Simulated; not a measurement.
# CH₄BNSi: single points with varied inputs

How do the results and run time of CH₄BNSi respond when the settings are drawn wide?

The runs use an electronic-structure code, Gaussian basis; the settings change from run to run.

1 further run of the same task is left out (it didn't finish).

### 1 The relaxed structure

The structure was relaxed beforehand with PBE0-D4 in a triple-zeta def2 set.

SMILES `B[SiH2]C#N`, 8 atoms, charge 0, spin multiplicity 1.

Atoms are counted from 1 here; the program's logs count them from 0.

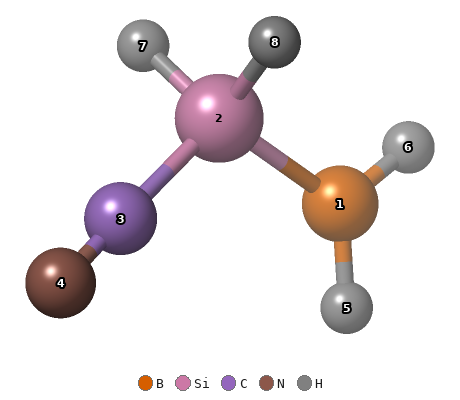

The geometry (boron orange, silicon pink, carbon purple, nitrogen brown, hydrogen grey); atoms are numbered from 1 in the order of the file.

### 2 HSE06/aug-cc-pVTZ

Set apart from the defaults: multiplicity 3, atoms shaken by 0.03 Å.

File in.yaml:

```yaml
crystal:
  periodic: [false, false, false]
  atoms:
    - {symbol: B, position_ang: [-1.115769, 0.883586, -0.378296]}
    - {symbol: Si, position_ang: [0.313794, -0.081715, 0.572097]}
    - {symbol: C, position_ang: [1.317081, -1.240047, -0.499389]}
    - {symbol: N, position_ang: [1.917170, -1.882254, -1.228116]}
    - {symbol: H, position_ang: [-1.333176, 0.811567, -1.592131]}
    - {symbol: H, position_ang: [-1.845354, 1.632172, 0.289621]}
    - {symbol: H, position_ang: [-0.311491, -1.031557, 1.561042]}
    - {symbol: H, position_ang: [1.286193, 0.813358, 1.237441]}
basis:
  gaussian: {orbitals: aug-cc-pVTZ}
magnetization: {spin_polarized: true, initial_magnetization: 2}
hamiltonian: {xc: {name: HSE06}}
```

Started as:

```
$ dft run in.yaml --threads 2 --pin off --events-out ev --progress --plain --max-ram 4352MiB
```

The log of the run:

```text
Functional definition: HSE06
  name "HSE06"
  cite "Heyd, Scuseria & Ernzerhof, J. Chem. Phys. 118, 8207 (2003) doi:10.1063/1.1564060"
  cite "Krukau, Vydrov, Izmaylov & Scuseria, J. Chem. Phys. 125, 224106 (2006) doi:10.1063/1.2404663"
  cite "Heyd & Scuseria, J. Chem. Phys. 120, 7274 (2004) doi:10.1063/1.1668634"
  cite "Ernzerhof & Perdew, J. Chem. Phys. 109, 3313 (1998) doi:10.1063/1.476928"
  cite "Perdew, Burke & Ernzerhof, Phys. Rev. Lett. 77, 3865 (1996) doi:10.1103/PhysRevLett.77.3865"
  parent pbe
  parameter a = 0.25
  parameter omega = 0.11/bohr
  # The whole range is PBE's own exchange, as in plane waves. The composition of these papers is wPBEh.
  exchange = pbe_x - a*pbe_x_sr(omega) + a*exact_x_sr(omega)
  correlation = pbe_c
1247 factors; their error is unknown
130 factors; integrals over basis functions are off by at most 1.6e-6 eV
mean field evaluation 1: about -11128.9344 eV, gradient 3.3e1 eV
mean field evaluation 2: about -11109.3884 eV, gradient 6.4e1 eV
mean field evaluation 4: about -11134.1509 eV, gradient 5.3e0 eV
mean field evaluation 8: about -11134.3680 eV, gradient 2.2e-1 eV
mean field evaluation 16: about -11134.3991 eV, gradient 4.3e-3 eV
mean field -11134.39905950 eV, -409.1816182699 hartree, gradient 2.4e-5 eV, S^2 2.007961; 2 other end points of the search recorded, 0 dependent functions left out
reference -11134.39913541 eV, -409.1816210597 hartree; 19, 17 occupied and 261, 263 virtual orbitals, 1247 factors
Total energy: -11134.39913541 eV, -409.1816210597 hartree
```

Run time: 29 s. Hardware: 2 threads of Arm Neoverse N1, shared host; peak memory 0.95 GiB.

⟨S²⟩ 2.008.

### 3 revPBE/def2-mTZVPP

Options: D3(BJ) dispersion, the search for lower states set to full.

File in.yaml:

```yaml
crystal:
  periodic: [false, false, false]
  atoms:
    - {symbol: B, position_ang: [-1.134396, 0.898897, -0.415849]}
    - {symbol: Si, position_ang: [0.277090, -0.110728, 0.594101]}
    - {symbol: C, position_ang: [1.283863, -1.212796, -0.502754]}
    - {symbol: N, position_ang: [1.893968, -1.889178, -1.208158]}
    - {symbol: H, position_ang: [-1.293158, 0.789908, -1.591985]}
    - {symbol: H, position_ang: [-1.843422, 1.640371, 0.196191]}
    - {symbol: H, position_ang: [-0.328588, -0.991151, 1.626647]}
    - {symbol: H, position_ang: [1.236843, 0.817677, 1.246107]}
basis:
  gaussian: {orbitals: def2-mTZVPP}
hamiltonian: {xc: {name: revPBE}, dispersion: d3bj}
scf: {lower_state_search: full}
output: {forces: true}
```

Launched as before.

The log of the run, cut to the lines that bear on the results:

```text
Functional definition: revPBE
  name "revPBE"
  cite "Zhang & Yang, Phys. Rev. Lett. 80, 890 (1998) doi:10.1103/PhysRevLett.80.890"
  cite "Perdew, Burke & Ernzerhof, Phys. Rev. Lett. 77, 3865 (1996) doi:10.1103/PhysRevLett.77.3865"
[...]
988 factors; their error is unknown
[...]
mean field -11143.05550693 eV, -409.4997368452 hartree, gradient 3.7e-5 eV, S^2 0.000000; 2 other end points of the search recorded, 0 dependent functions left out
[...]
reference -11143.05556344 eV, -409.4997389221 hartree; 18, 18 occupied and 91, 91 virtual orbitals, 988 factors
Total energy: -11143.42633600 eV, -409.5133645623 hartree
Atom 0 at    -1.134396     0.898897    -0.415849 Å, force    -0.009974     0.010394     0.013363 eV/Å
Atom 1 at     0.277090    -0.110728     0.594101 Å, force    -0.079280     0.067688    -0.005355 eV/Å
Atom 2 at     1.283863    -1.212796    -0.502754 Å, force    -0.888973     0.991524     1.055576 eV/Å
Atom 3 at     1.893968    -1.889178    -1.208158 Å, force     1.062664    -1.179404    -1.234507 eV/Å
Atom 4 at    -1.293158     0.789908    -1.591985 Å, force    -0.013301    -0.022589    -0.164379 eV/Å
Atom 5 at    -1.843422     1.640371     0.196191 Å, force    -0.101233     0.106229     0.087381 eV/Å
Atom 6 at    -0.328588    -0.991151     1.626647 Å, force    -0.079714    -0.096262     0.146917 eV/Å
Atom 7 at     1.236843     0.817677     1.246107 Å, force     0.109809     0.122420     0.101004 eV/Å
Dipole moment:    -0.471895     0.489900     0.387330 e Å
```

It took 2.9 s on 2 threads of Arm Neoverse N1, shared host.

Largest force 2.011 eV/Å, dipole 3.76 D.

### 4 RPA/def2-SVPD

This run has correlated electrons set to all, the search for lower states set to full.

in.yaml: that of step 3 with these lines changed.

```diff
@@ -12,5 +12,5 @@
 basis:
-  gaussian: {orbitals: def2-mTZVPP}
-hamiltonian: {xc: {name: revPBE}, dispersion: d3bj}
+  gaussian: {orbitals: def2-SVPD}
+hamiltonian: {xc: {name: HF}}
+correlation: {method: rpa, electrons: all}
 scf: {lower_state_search: full}
-output: {forces: true}
```

The command is unchanged.

The log of the run:

```text
Functional definition: HF
  name "HF"
  cite "Fock, Z. Phys. 61, 126 (1930) doi:10.1007/BF01340294"
  parent pbe
  exchange = exact_x
  correlation = 0
1147 factors; integrals over basis functions are off by at most 8.8e-4 eV
mean field evaluation 1: about -11100.2258 eV, gradient 3.0e1 eV
mean field evaluation 2: about -11100.5766 eV, gradient 2.9e1 eV
mean field evaluation 4: about -11103.4908 eV, gradient 3.9e0 eV
mean field evaluation 8: about -11103.5684 eV, gradient 2.3e-1 eV
mean field -11103.56876686 eV, -408.0486259130 hartree, gradient 6.0e-6 eV, S^2 0.000000; 0 other end points of the search recorded, 0 dependent functions left out
reference -11103.56876686 eV, -408.0486259130 hartree; 18, 18 occupied and 98, 98 virtual orbitals, 1147 factors
Total energy: -11119.25924230 eV, -408.6252402499 hartree
```

Wall time 3.3 s (2 threads of Arm Neoverse N1, shared host).

### 5 RPBE/6-31++G**

Set apart from the defaults: charge -1, multiplicity 2, D3(BJ) dispersion.

in.yaml: that of step 4 with these lines changed.

```diff
@@ -12,5 +12,5 @@
 basis:
-  gaussian: {orbitals: def2-SVPD}
-hamiltonian: {xc: {name: HF}}
-correlation: {method: rpa, electrons: all}
-scf: {lower_state_search: full}
+  gaussian: {orbitals: "6-31++G**"}
+total_charge: -1
+magnetization: {spin_polarized: true, initial_magnetization: 1}
+hamiltonian: {xc: {name: RPBE}, dispersion: d3bj}
```

Same command.

The log of the run:

```text
Functional definition: RPBE
  name "RPBE"
  cite "Hammer, Hansen & Nørskov, Phys. Rev. B 59, 7413 (1999) doi:10.1103/PhysRevB.59.7413"
  cite "Perdew, Burke & Ernzerhof, Phys. Rev. Lett. 77, 3865 (1996) doi:10.1103/PhysRevLett.77.3865"
  parameter kappa = 0.804
  parameter beta = 0.06672455060314922
  exchange = rpbe_x(kappa = kappa, mu = beta*pi^2/3)
  correlation = pbe_c(beta = beta)
1040 factors; their error is unknown
mean field evaluation 1: about -11139.5082 eV, gradient 2.8e1 eV
mean field evaluation 2: about -11125.5593 eV, gradient 4.6e1 eV
mean field evaluation 4: about -11144.7263 eV, gradient 8.7e0 eV
mean field evaluation 8: about -11145.1040 eV, gradient 1.6e-1 eV
mean field evaluation 16: about -11145.0566 eV, gradient 1.4e-4 eV
mean field evaluation 32: about -11145.0021 eV, gradient 2.0e0 eV
mean field -11145.05662899 eV, -409.5732767246 hartree, gradient 1.8e-5 eV, S^2 0.753358; 3 other end points of the search recorded, 0 dependent functions left out
reference -11145.05668722 eV, -409.5732788645 hartree; 19, 18 occupied and 85, 86 virtual orbitals, 1040 factors
Total energy: -11145.97832988 eV, -409.6071486075 hartree
```

It took 6.5 s on 2 threads of Arm Neoverse N1, shared host.

⟨S²⟩ 0.753.

### 6 rPW86-PBE/def2-mTZVP

This run has charge +1, multiplicity 2, finite nuclei, D3(BJ) with three-body dispersion.

in.yaml: that of step 5 with these lines changed.

```diff
@@ -12,5 +12,6 @@
 basis:
-  gaussian: {orbitals: "6-31++G**"}
-total_charge: -1
+  gaussian: {orbitals: def2-mTZVP, nuclear_model: gaussian}
+total_charge: 1
 magnetization: {spin_polarized: true, initial_magnetization: 1}
-hamiltonian: {xc: {name: RPBE}, dispersion: d3bj}
+hamiltonian: {xc: {name: rPW86-PBE}, dispersion: d3bjatm}
+output: {forces: true}
```

Launched as before.

The log of the run, cut to the lines that bear on the results:

```text
Functional definition: rPW86-PBE
  name "rPW86-PBE"
  cite "Murray, Lee & Langreth, J. Chem. Theory Comput. 5, 2754 (2009) doi:10.1021/ct900365q"
  cite "Perdew, Burke & Ernzerhof, Phys. Rev. Lett. 77, 3865 (1996) doi:10.1103/PhysRevLett.77.3865"
  parent pbe
[...]
886 factors; their error is unknown
[...]
mean field -11150.16102213 eV, -409.7608597127 hartree, gradient 1.7e-5 eV, S^2 0.753166; 8 other end points of the search recorded, 0 dependent functions left out
[...]
reference -11150.16113600 eV, -409.7608638974 hartree; 18, 17 occupied and 73, 74 virtual orbitals, 886 factors
Total energy: -11150.31470090 eV, -409.7665073033 hartree
Atom 0 at    -1.134396     0.898897    -0.415849 Å, force    -1.809433     1.301397    -1.259158 eV/Å
Atom 1 at     0.277090    -0.110728     0.594101 Å, force     1.716939    -1.254530     1.105521 eV/Å
Atom 2 at     1.283863    -1.212796    -0.502754 Å, force    -2.240572     2.357106     1.986209 eV/Å
Atom 3 at     1.893968    -1.889178    -1.208158 Å, force     1.958691    -2.142373    -2.126047 eV/Å
Atom 4 at    -1.293158     0.789908    -1.591985 Å, force     0.570625    -0.500619    -0.034135 eV/Å
Atom 5 at    -1.843422     1.640371     0.196191 Å, force     0.385736    -0.188787     0.690834 eV/Å
Atom 6 at    -0.328588    -0.991151     1.626647 Å, force    -0.539788    -0.073597    -0.121181 eV/Å
Atom 7 at     1.236843     0.817677     1.246107 Å, force    -0.042198     0.501403    -0.242044 eV/Å
Dipole moment:    -0.748645     0.719410     0.339197 e Å
```

It took 17 s on 2 threads of Arm Neoverse N1, shared host; peak memory 0.26 GiB.

Largest force 3.811 eV/Å, ⟨S²⟩ 0.753.

### 7 wPBEh/def2-SVPD

Set apart from the defaults: finite nuclei, high accuracy.

in.yaml: that of step 6 with these lines changed.

```diff
@@ -12,6 +12,5 @@
 basis:
-  gaussian: {orbitals: def2-mTZVP, nuclear_model: gaussian}
-total_charge: 1
-magnetization: {spin_polarized: true, initial_magnetization: 1}
-hamiltonian: {xc: {name: rPW86-PBE}, dispersion: d3bjatm}
+  gaussian: {orbitals: def2-SVPD, nuclear_model: gaussian}
+hamiltonian: {xc: {name: wPBEh}}
+accuracy: high
 output: {forces: true}
```

The command is unchanged.

The log of the run, cut to the lines that bear on the results:

```text
Functional definition: wPBEh
  name "wPBEh"
  cite "Heyd, Scuseria & Ernzerhof, J. Chem. Phys. 118, 8207 (2003) doi:10.1063/1.1564060"
  cite "Krukau, Vydrov, Izmaylov & Scuseria, J. Chem. Phys. 125, 224106 (2006) doi:10.1063/1.2404663"
  cite "Heyd & Scuseria, J. Chem. Phys. 120, 7274 (2004) doi:10.1063/1.1668634"
  cite "Ernzerhof & Perdew, J. Chem. Phys. 109, 3313 (1998) doi:10.1063/1.476928"
  cite "Perdew, Burke & Ernzerhof, Phys. Rev. Lett. 77, 3865 (1996) doi:10.1103/PhysRevLett.77.3865"
  parent pbe
[...]
2333 factors; integrals over basis functions are off by at most 3.5e-9 eV
147 factors; integrals over basis functions are off by at most 9.8e-10 eV
[...]
mean field -11132.78217067 eV, -409.1221987014 hartree, gradient 2.1e-8 eV, S^2 0.000000; 0 other end points of the search recorded, 0 dependent functions left out
[...]
reference -11132.78217580 eV, -409.1221988899 hartree; 18, 18 occupied and 98, 98 virtual orbitals, 2333 factors
Total energy: -11132.78217580 eV, -409.1221988899 hartree
Atom 0 at    -1.134396     0.898897    -0.415849 Å, force     0.105726    -0.076202     0.078222 eV/Å
Atom 1 at     0.277090    -0.110728     0.594101 Å, force    -0.084302     0.072578    -0.003302 eV/Å
Atom 2 at     1.283863    -1.212796    -0.502754 Å, force    -0.329967     0.368989     0.395947 eV/Å
Atom 3 at     1.893968    -1.889178    -1.208158 Å, force     0.456829    -0.506369    -0.527445 eV/Å
Atom 4 at    -1.293158     0.789908    -1.591985 Å, force    -0.029882    -0.027187    -0.254902 eV/Å
Atom 5 at    -1.843422     1.640371     0.196191 Å, force    -0.148806     0.157258     0.134483 eV/Å
Atom 6 at    -0.328588    -0.991151     1.626647 Å, force    -0.054974    -0.075440     0.105468 eV/Å
Atom 7 at     1.236843     0.817677     1.246107 Å, force     0.085376     0.086373     0.071529 eV/Å
Dipole moment:    -0.488131     0.504129     0.388210 e Å
```

Run time: 13 s. Hardware: 2 threads of Arm Neoverse N1, shared host; peak memory 0.45 GiB.

Largest force 0.862 eV/Å, dipole 3.85 D.

### 8 CAM-B3LYP/STO-3G

Options: unrestricted orbitals, D3(BJ) with three-body dispersion.

in.yaml: that of step 7 with these lines changed.

```diff
@@ -12,5 +12,4 @@
 basis:
-  gaussian: {orbitals: def2-SVPD, nuclear_model: gaussian}
-hamiltonian: {xc: {name: wPBEh}}
-accuracy: high
-output: {forces: true}
+  gaussian: {orbitals: STO-3G}
+magnetization: {spin_polarized: true, initial_magnetization: 0}
+hamiltonian: {xc: {name: CAM-B3LYP}, dispersion: d3bjatm}
```

The command is unchanged.

The log of the run, cut to the lines that bear on the results:

```text
Functional definition: CAM-B3LYP
  name "CAM-B3LYP"
  cite "Yanai, Tew & Handy, Chem. Phys. Lett. 393, 51 (2004) doi:10.1016/j.cplett.2004.06.011"
  cite "Iikura, Tsuneda, Yanai & Hirao, J. Chem. Phys. 115, 3540 (2001) doi:10.1063/1.1383587"
  cite "Becke, Phys. Rev. A 38, 3098 (1988) doi:10.1103/PhysRevA.38.3098"
  cite "Lee, Yang & Parr, Phys. Rev. B 37, 785 (1988) doi:10.1103/PhysRevB.37.785"
  cite "Vosko, Wilk & Nusair, Can. J. Phys. 58, 1200 (1980) doi:10.1139/p80-159"
[...]
  # Exact exchange under (alpha + beta erf(omega r))/r, Becke's under what is left of 1/r.
[...]
348 factors; integrals over basis functions are off by at most 3.6e-5 eV
156 factors; integrals over basis functions are off by at most 3.4e-6 eV
[...]
mean field -11009.55530337 eV, -404.5936948541 hartree, gradient 7.9e-6 eV, S^2 0.000000; 0 other end points of the search recorded, 0 dependent functions left out
reference -11009.55538303 eV, -404.5936977818 hartree; 18, 18 occupied and 10, 10 virtual orbitals, 348 factors
Total energy: -11009.68270892 eV, -404.5983769218 hartree
```

Wall time 1.3 s (2 threads of Arm Neoverse N1, shared host).

⟨S²⟩ 0.000.

### 9 RPBE/cc-pVTZ-DK

This run has charge +1, multiplicity 2, the search for lower states set to off.

in.yaml: that of step 8 with these lines changed.

```diff
@@ -12,4 +12,7 @@
 basis:
-  gaussian: {orbitals: STO-3G}
-magnetization: {spin_polarized: true, initial_magnetization: 0}
-hamiltonian: {xc: {name: CAM-B3LYP}, dispersion: d3bjatm}
+  gaussian: {orbitals: cc-pVTZ-DK}
+total_charge: 1
+magnetization: {spin_polarized: true, initial_magnetization: 1}
+hamiltonian: {xc: {name: RPBE}}
+scf: {lower_state_search: off}
+output: {forces: true}
```

The command is unchanged.

The log of the run, cut to the lines that bear on the results:

```text
Functional definition: RPBE
  name "RPBE"
  cite "Hammer, Hansen & Nørskov, Phys. Rev. B 59, 7413 (1999) doi:10.1103/PhysRevB.59.7413"
  cite "Perdew, Burke & Ernzerhof, Phys. Rev. Lett. 77, 3865 (1996) doi:10.1103/PhysRevLett.77.3865"
[...]
1065 factors; their error is unknown
[...]
mean field -11152.66449021 eV, -409.8528604678 hartree, gradient 7.2e-6 eV, S^2 0.753874; 0 other end points of the search recorded, 0 dependent functions left out
[...]
reference -11152.66453041 eV, -409.8528619452 hartree; 18, 17 occupied and 162, 163 virtual orbitals, 1065 factors
Total energy: -11152.66453041 eV, -409.8528619452 hartree
Relativity: scalar
Atom 0 at    -1.134396     0.898897    -0.415849 Å, force    -1.777759     1.277181    -1.244274 eV/Å
Atom 1 at     0.277090    -0.110728     0.594101 Å, force     1.750671    -1.291706     1.067998 eV/Å
Atom 2 at     1.283863    -1.212796    -0.502754 Å, force    -2.324955     2.452759     2.093816 eV/Å
Atom 3 at     1.893968    -1.889178    -1.208158 Å, force     2.109987    -2.309884    -2.299917 eV/Å
Atom 4 at    -1.293158     0.789908    -1.591985 Å, force     0.542596    -0.520247    -0.243646 eV/Å
Atom 5 at    -1.843422     1.640371     0.196191 Å, force     0.265225    -0.059286     0.811493 eV/Å
Atom 6 at    -0.328588    -0.991151     1.626647 Å, force    -0.611637    -0.154324    -0.012856 eV/Å
Atom 7 at     1.236843     0.817677     1.246107 Å, force     0.045873     0.605506    -0.172614 eV/Å
Dipole moment:    -0.743489     0.713952     0.334441 e Å
Checks for a lower state left out: stability, starts, cluster_reference, orbital_swaps, neighbouring_geometries, increment
```

It took 4.8 s on 2 threads of Arm Neoverse N1, shared host.

Largest force 3.976 eV/Å, ⟨S²⟩ 0.754.

### 10 SPW92/def2-TZVPP

This run has high accuracy.

in.yaml: that of step 9 with these lines changed.

```diff
@@ -12,7 +12,4 @@
 basis:
-  gaussian: {orbitals: cc-pVTZ-DK}
-total_charge: 1
-magnetization: {spin_polarized: true, initial_magnetization: 1}
-hamiltonian: {xc: {name: RPBE}}
-scf: {lower_state_search: off}
-output: {forces: true}
+  gaussian: {orbitals: def2-TZVPP}
+hamiltonian: {xc: {name: SPW92}}
+accuracy: high
```

Launched as before.

The log of the run:

```text
Functional definition: SPW92
  name "SPW92"
  cite "Dirac, Proc. Camb. Phil. Soc. 26, 376 (1930) doi:10.1017/S0305004100016108"
  cite "Slater, Phys. Rev. 81, 385 (1951) doi:10.1103/PhysRev.81.385"
  cite "Perdew & Wang, Phys. Rev. B 45, 13244 (1992) doi:10.1103/PhysRevB.45.13244"
  exchange = slater_x
  correlation = pw_c
3240 factors; integrals over basis functions are off by at most 2.1e-8 eV
mean field evaluation 1: about -11077.2191 eV, gradient 5.2e1 eV
mean field evaluation 2: about -10999.3928 eV, gradient 1.3e2 eV
mean field evaluation 4: about -11082.1305 eV, gradient 2.1e1 eV
mean field evaluation 8: about -11083.6453 eV, gradient 8.2e-1 eV
mean field evaluation 16: about -11083.6423 eV, gradient 3.1e-4 eV
mean field -11083.64228745 eV, -407.3163413014 hartree, gradient 7.5e-8 eV, S^2 0.000000; 0 other end points of the search recorded, 0 dependent functions left out
reference -11083.64229150 eV, -407.3163414499 hartree; 18, 18 occupied and 173, 173 virtual orbitals, 3240 factors
Total energy: -11083.64229150 eV, -407.3163414499 hartree
```

Run time: 13 s. Hardware: 2 threads of Arm Neoverse N1, shared host; peak memory 0.78 GiB.

### 11 The runs in one table

```
               level  charge  multiplicity  geometry  functions  energy (eV)   time
   HSE06/aug-cc-pVTZ       0             3    shaken        280   -11134.399   29 s
  revPBE/def2-mTZVPP       0             1   relaxed        109   -11143.426  2.9 s
       RPA/def2-SVPD       0             1   relaxed        116   -11119.259  3.3 s
      RPBE/6-31++G**      -1             2   relaxed        104   -11145.978  6.5 s
rPW86-PBE/def2-mTZVP       1             2   relaxed         91   -11150.315   17 s
     wPBEh/def2-SVPD       0             1   relaxed        116   -11132.782   13 s
    CAM-B3LYP/STO-3G       0             1   relaxed         28   -11009.683  1.3 s
     RPBE/cc-pVTZ-DK       1             2   relaxed        180   -11152.665  4.8 s
    SPW92/def2-TZVPP       0             1   relaxed        191   -11083.642   13 s
```

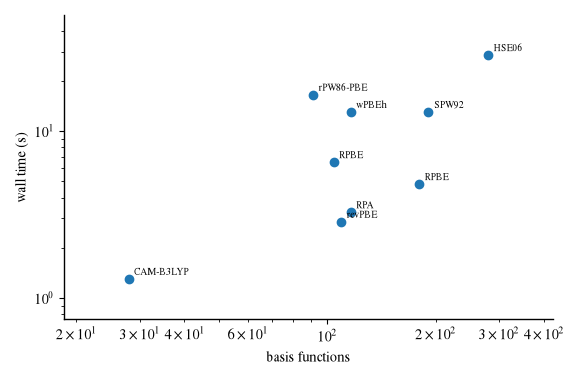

Wall time against the number of basis functions (shared host).

### 12 Outcome

```
                                         quantity                    value
                                             runs                        9
                                         quickest  CAM-B3LYP/STO-3G, 1.3 s
                                          slowest  HSE06/aug-cc-pVTZ, 29 s
spread of total energies, same state and geometry                 133.7 eV
                  dipole, same state and geometry           3.76 to 3.85 D
```

HSE06/aug-cc-pVTZ took 22 times as long as CAM-B3LYP/STO-3G. The jobs differ in tasks and options as well as level. Total energies at one charge and spin differ by 134 eV between levels, so only differences within one level mean anything. At the PBE0-D4/def2-TZVP geometry and in the same state, runs without warnings or point charges leave forces up to 2.01 eV/Å (revPBE/def2-mTZVPP).
